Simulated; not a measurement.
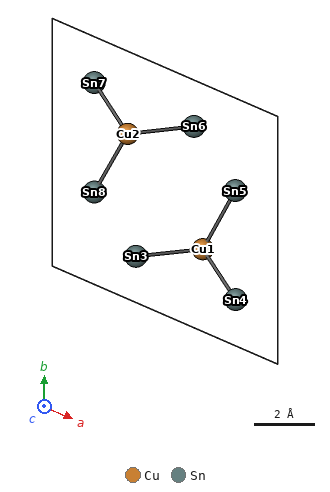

*The structure (ball-and-stick view of the cell of the calculation, along the c axis; atoms are numbered from 1 in the order of the input). An atom can appear more than once, as a periodic image.*

## CuSn$_{3}$: single-point calculation

The run: single-point calculation of CuSn$_{3}$ (P1, 8 atoms in the cell). Method and program: DFT PBE, scalar-relativistic, plane waves, PAW, no spin polarisation.

The structure derives from a Materials Project entry. It belongs to a series of runs on one base structure; here: cell sheared at random, sigma 0.1, atoms nudged by 0.01 A. Figures and captions count atoms from 1; the log counts them from 0 in places.

**Input**
```yaml
crystal:
  lattice:
    - [8.2341909934, 0.4060594973, 0.4523962801]
    - [-3.7654376566, 7.4713582147, -0.7174633591]
    - [0.1676244752, -0.2101860032, 3.3230185626]
  atoms:
    - { symbol: Cu, position: [0.6678663502, 0.3326048471, 0.2477738674] }
    - { symbol: Cu, position: [0.3340355906, 0.6662857171, 0.7516217717] }
    - { symbol: Sn, position: [0.3710538065, 0.1864234365, 0.7513770746] }
    - { symbol: Sn, position: [0.8137534328, 0.1871777329, 0.74970181] }
    - { symbol: Sn, position: [0.8124240893, 0.6266742479, 0.7466036086] }
    - { symbol: Sn, position: [0.6287134055, 0.8128253291, 0.2495335099] }
    - { symbol: Sn, position: [0.1860775386, 0.8150118608, 0.2476555936] }
    - { symbol: Sn, position: [0.1860757864, 0.3729968285, 0.2557327642] }
basis:
  ecutwfc: 420
kpoints:
  mp_grid: { grid: [6, 6, 10] }
hamiltonian:
  xc: pbe
scf:
  occupations: { method: gaussian, width: 0.15 }
output:
  forces: true
  stress: true
  eigenvalues: true
```

Machine: 2 threads of Intel Xeon @ 2.70GHz, 189 GiB of memory available, shared host.

Launched with:
```bash
dft run input.yaml --threads 2 --pin off --max-ram 5120MiB --backend cpu --events-out ev --progress --plain --runs-dir out
```

**Output**
```
Engine: dft, x86_64-unknown-linux-gnu
Pseudopotentials: kind: paw
Pseudopotential: Cu, paw, valence charge 19, recommended cutoff 420 eV (normal), Cu.paw
Pseudopotential: Sn, paw, valence charge 14, recommended cutoff 420 eV (normal), Sn.paw
Functional definition: PBE
  parameter kappa = 0.804
  parameter beta = 0.06672455060314922
  exchange = pbe_x(kappa = kappa, mu = beta*pi^2/3)
  correlation = pbe_c(beta = beta)
Crystal: 8 atoms, lattice volume = 208.016 Å³
Basis set: ecut = 420 eV, 4083 PW (Γ), exchange–correlation on 120×120×48 points (8 copies of the dense FFT grid, shifted against one another)
Bands: 74, of which v1, the nominal top of the filled ones, is band 61 counted from 1 (60 counted from 0)
Symmetry: 1 space group operations
Space group: P1 (ITA 1), of the structure as read, at distance tolerance 5.9e-5 Å
k-points: 184 of 360 (time reversal used)
Non-local potential: Cu, projectors of the file, l = 0: 3, l = 1: 2, l = 2: 3, l = 3: 1
Non-local potential: Sn, projectors of the file, l = 0: 2, l = 1: 2, l = 2: 2, l = 3: 2
PAW form: soft (Blöchl's): semilocal exchange-correlation on the pseudo side does not see the compensation charge
PAW one-centre angular grid: Cu, 590 points (default); XC on 64 Gauss nodes
PAW one-centre angular grid: Sn, 590 points (default); XC on 64 Gauss nodes
Initial density: superposition of atomic densities (neutral atoms: chi_scale 0, normalization atom), corrected by the library's trained network
Initial wavefunctions: pseudopotential atomic-orbital guess
Functional: x = pbe(κ = 0.804, μ = 0.2195149727645171), c = pbe(β = 0.06672455060314922)
SCF iter   1: F=—  HF=-49393.978786 eV  |F-HF|=—  |Δ(HF+E_count)|=         —  Δρ=1.59e-3  dr2=8.35e-3  ethr=1.77e-3  ⟨swp⟩=7.2  Hψ=55144  notcnv=0
preconditioner: auto → LDOS  [metal: Δε(μ)=0.004 eV  Ē_g=16.990 eV  σ=0.150 eV  W_gap=0.02  n_scr=60 (ndim 8)  ℏωp=26.5 eV  f_vac=0.032  D(μ)=3.96/eV (n_scr^D=18)  β→1.0]
SCF iter   2: F=—  HF=-49393.980522 eV  |F-HF|=—  |Δ(HF+E_count)|=   1.74e-3  Δρ=1.89e-3  dr2=5.38e-3  ethr=6.85e-6  ⟨swp⟩=2.0  Hψ=25615  notcnv=0
SCF iter   3: F=—  HF=-49393.980059 eV  |F-HF|=—  |Δ(HF+E_count)|=   4.63e-4  Δρ=1.74e-3  dr2=3.73e-3  ethr=4.41e-6  ⟨swp⟩=2.0  Hψ=23965  notcnv=0
SCF iter   4: F=—  HF=-49393.979448 eV  |F-HF|=—  |Δ(HF+E_count)|=   6.12e-4  Δρ=5.66e-4  dr2=5.20e-4  ethr=3.06e-6  ⟨swp⟩=2.0  Hψ=14839  notcnv=0
SCF iter   5: F=—  HF=-49393.979341 eV  |F-HF|=—  |Δ(HF+E_count)|=   1.07e-4  Δρ=1.60e-4  dr2=3.64e-5  ethr=4.26e-7  ⟨swp⟩=3.0  Hψ=24325  notcnv=0
SCF iter   6: F=—  HF=-49393.979417 eV  |F-HF|=—  |Δ(HF+E_count)|=   7.64e-5  Δρ=2.51e-5  dr2=9.88e-7  ethr=2.98e-8  ⟨swp⟩=2.0  Hψ=15707  notcnv=0
SCF iter   7: F=-49393.979417 eV  HF=-49393.979417 eV  |F-HF|=6.25e-8  |Δ(HF+E_count)|=   5.48e-8  Δρ=7.96e-6  dr2=9.18e-8  ethr=8.20e-11  ⟨swp⟩=9.1  Hψ=68318  notcnv=0
SCF 1 converged in 7 iterations: F = -49393.979417 eV  dr2 = 9.18e-8
  greatest PAW one-centre occupation: 1.000 electrons in one spin orbital (limit 2), on the Cu atom at site 1 (counted from 0), in its partial waves of l = 0
```

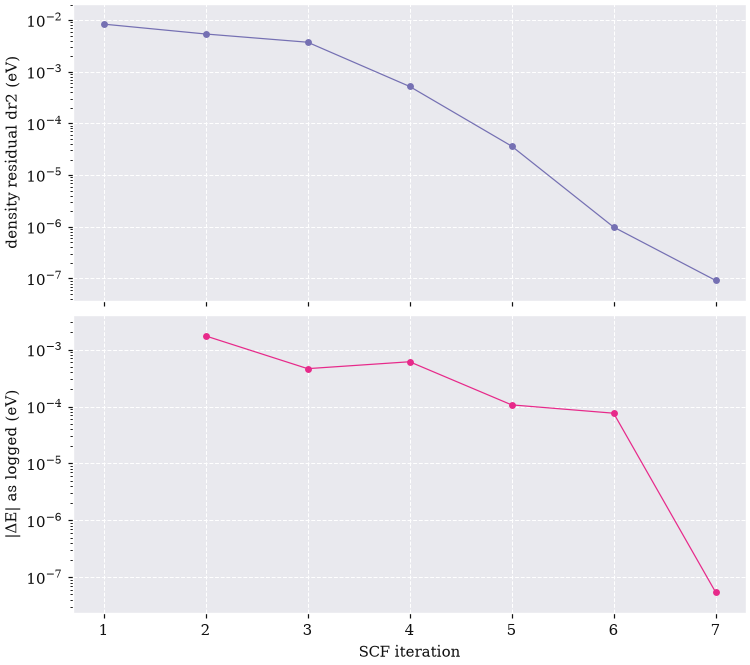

*Convergence of the self-consistent field: density residual dr2 and size of the energy change against the SCF iteration.*

The residual falls at every step.

```
SCF converged after 7 iterations
Free energy (F): -49393.979417 eV
Harris-Foulkes:  -49393.979417 eV  (|F-HF|=6.25e-8)
Internal energy: -49393.934649 eV  (E = F + TS)
E sigma→0 (E₀):  -49393.957033 eV
Entropy (-TS):   -0.044768 eV (-5.596 meV/atom)
Fermi energy:    9.990410 eV
--- Per-component energies (eV) ---
  E_band       = -1547.521100
  E_kinetic    = 1718.164392
  E_local      = -18011.544243  (includes V_loc(G=0)·N_el)
  E_nonlocal   = 589.514954
  E_hartree    = 9000.181024
  E_xc         = -2473.231691
  E_vxc        = -805.299992  (∫ρ·V_xc dr)
  E_paw        = -28144.995178  (= ΣΔE_a)
  E_vpaw       = -3038.694305  (= ΣTr[D̂ρ^β])
  E_aug_tail   = 0.000552  (compensation charges beyond the density's cutoff)
  E_ewald      = -12072.024459
  E_smearing   = -0.044768  (= −TS)
  E_closure    = -0.000000  (closes the sum)
  Σ components = -49393.979417   (vs F -49393.979417, Δ=0.00e0)
--- Forces (eV/Å), atoms counted from 1 ---
  atom   1  Cu    -0.97265961     0.37148897     0.57749648
  atom   2  Cu     0.81310056    -0.29577971    -0.46702130
  atom   3  Sn     0.71652065    -0.25111909    -0.29793622
  atom   4  Sn     0.88944294    -0.47811008    -0.85623292
  atom   5  Sn     0.66936126    -0.30447410    -0.16536601
  atom   6  Sn    -0.75437242     0.30915958     0.32767394
  atom   7  Sn    -0.75521025     0.35765530     0.74343977
  atom   8  Sn    -0.60615838     0.29116811     0.13793828
  max |Σ_I F_I| component: 2.47e-5 eV/Å
--- Stress (GPa, compression-positive) ---
        3.745485      -3.205994      -2.601988
       -3.205994       0.132898       1.936128
       -2.601988       1.936128       1.396375
  P = ⅓ Tr σ = 1.7583 GPa (17.583 kbar)
--- Band table (eV; the first three rows and the last of 184) ---
  k-point 0: bands = ["-102.9941", "-102.9683", "-60.4512", "-60.4199", "-60.3442", "-60.3242", "-60.3221", "-60.2956", "-11.6309", "-11.6236", "-11.6057", "-11.5980", "-11.5567", "-11.5489", "-11.5478", "-11.5293", "-11.5274", "-11.5075", "-11.4917", "-11.4825", "-11.4816", "-11.4707", "-11.4638", "-11.4571", "-11.4558", "-11.4538", "-11.4449", "-11.4339", "-11.4259", "-11.4196", "-11.4146", "-11.4092", "-11.4051", "-11.3846", "-11.3696", "-11.3421", "-11.3119", "-11.3006", "-0.6389", "0.7919", "1.3282", "2.2496", "2.3390", "2.5631", "4.7490", "6.4170", "6.4637", "6.5594", "6.7112", "6.7347", "6.7558", "6.8781", "6.9281", "6.9562", "6.9692", "7.6192", "8.5481", "9.3018", "9.4990", "10.0586", "10.4336", "10.7944", "10.9401", "12.8287", "12.8939", "13.2259", "14.3364", "14.3506", "14.7998", "15.2808", "15.7912", "15.8863", "16.3791", "16.9834"]
  k-point 1: bands = ["-102.9940", "-102.9683", "-60.4513", "-60.4200", "-60.3442", "-60.3242", "-60.3221", "-60.2956", "-11.6339", "-11.6265", "-11.5893", "-11.5818", "-11.5486", "-11.5458", "-11.5418", "-11.5248", "-11.5156", "-11.5102", "-11.4937", "-11.4895", "-11.4793", "-11.4727", "-11.4662", "-11.4617", "-11.4559", "-11.4502", "-11.4463", "-11.4351", "-11.4232", "-11.4202", "-11.4152", "-11.4102", "-11.4077", "-11.3860", "-11.3694", "-11.3444", "-11.3136", "-11.3023", "-0.4944", "0.9236", "1.4550", "2.2417", "2.6067", "2.7004", "4.9103", "6.4459", "6.4788", "6.5898", "6.7241", "6.7373", "6.7610", "6.8178", "6.8338", "6.9410", "6.9557", "7.8249", "8.6906", "9.3626", "9.6666", "10.0293", "10.3238", "11.0261", "11.0791", "12.0779", "12.7512", "12.9640", "13.0790", "13.1422", "13.7794", "14.5581", "14.9607", "15.6405", "16.5399", "16.7744"]
  k-point 2: bands = ["-102.9940", "-102.9683", "-60.4515", "-60.4202", "-60.3442", "-60.3242", "-60.3223", "-60.2958", "-11.6400", "-11.6322", "-11.5574", "-11.5535", "-11.5482", "-11.5442", "-11.5219", "-11.5173", "-11.5154", "-11.5009", "-11.4946", "-11.4865", "-11.4767", "-11.4726", "-11.4687", "-11.4673", "-11.4527", "-11.4489", "-11.4360", "-11.4314", "-11.4260", "-11.4228", "-11.4128", "-11.4098", "-11.4065", "-11.3866", "-11.3689", "-11.3498", "-11.3169", "-11.3059", "-0.0611", "1.3168", "1.8326", "2.4596", "3.0774", "3.1749", "5.3838", "6.4773", "6.4857", "6.6419", "6.6833", "6.7009", "6.7426", "6.7686", "6.8163", "6.9142", "6.9447", "8.2950", "8.9115", "8.9974", "9.4774", "10.0870", "10.2641", "10.6826", "11.1577", "11.2469", "11.5718", "11.7352", "12.0224", "12.6539", "13.4053", "13.4619", "13.6398", "14.5704", "15.2662", "15.8393"]
  k-point 183: bands = ["-102.9940", "-102.9682", "-60.4520", "-60.4207", "-60.3443", "-60.3242", "-60.3227", "-60.2963", "-11.6587", "-11.6451", "-11.5914", "-11.5827", "-11.5625", "-11.5520", "-11.5410", "-11.5279", "-11.5232", "-11.5052", "-11.4996", "-11.4949", "-11.4679", "-11.4548", "-11.4521", "-11.4436", "-11.4302", "-11.4132", "-11.4067", "-11.4042", "-11.3971", "-11.3864", "-11.3807", "-11.3636", "-11.3576", "-11.3553", "-11.3507", "-11.3502", "-11.3179", "-11.3147", "2.6902", "3.2400", "3.4921", "3.6431", "3.8675", "4.1310", "5.5223", "5.5483", "6.2235", "6.2874", "6.3379", "6.4086", "6.8129", "6.8831", "6.9348", "6.9809", "7.3398", "7.3803", "7.4923", "7.9977", "8.3199", "8.5264", "9.0393", "10.0493", "10.3650", "10.4603", "11.0445", "11.3848", "11.6956", "12.0990", "12.1472", "12.4565", "13.0214", "13.3019", "14.0152", "14.4964"]
```

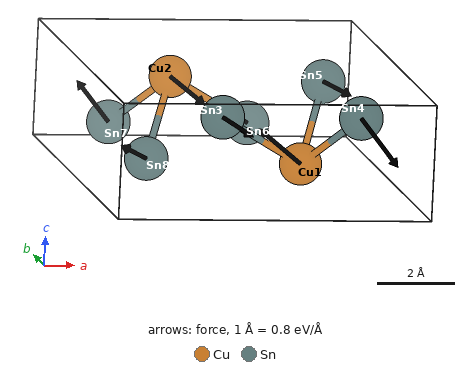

*Forces on the atoms as black arrows (ball-and-stick view of the cell of the calculation, seen slightly off an axis; atoms are numbered from 1 in the order of the input).*

The largest act on Sn4 (1.32 eV/Å); Cu1 (1.19 eV/Å); Sn7 (1.12 eV/Å); Cu2 (0.98 eV/Å), among others. The geometry is not a stationary point of this energy.

**Key numbers**

- outcome: converged
- space group (tolerance 0.01 Å): P1 (1)
- electrons treated: 122
- free energy: −49393.9794 eV
- Fermi energy: 9.990 eV
- gap on the k-point mesh: none (metallic)
- pressure: 1.76 GPa
- largest force (length of the vector): 1.324 eV/Å
- wall time: 2.3 min (CPU time 4.6 min)
- peak memory: 1.9 GiB
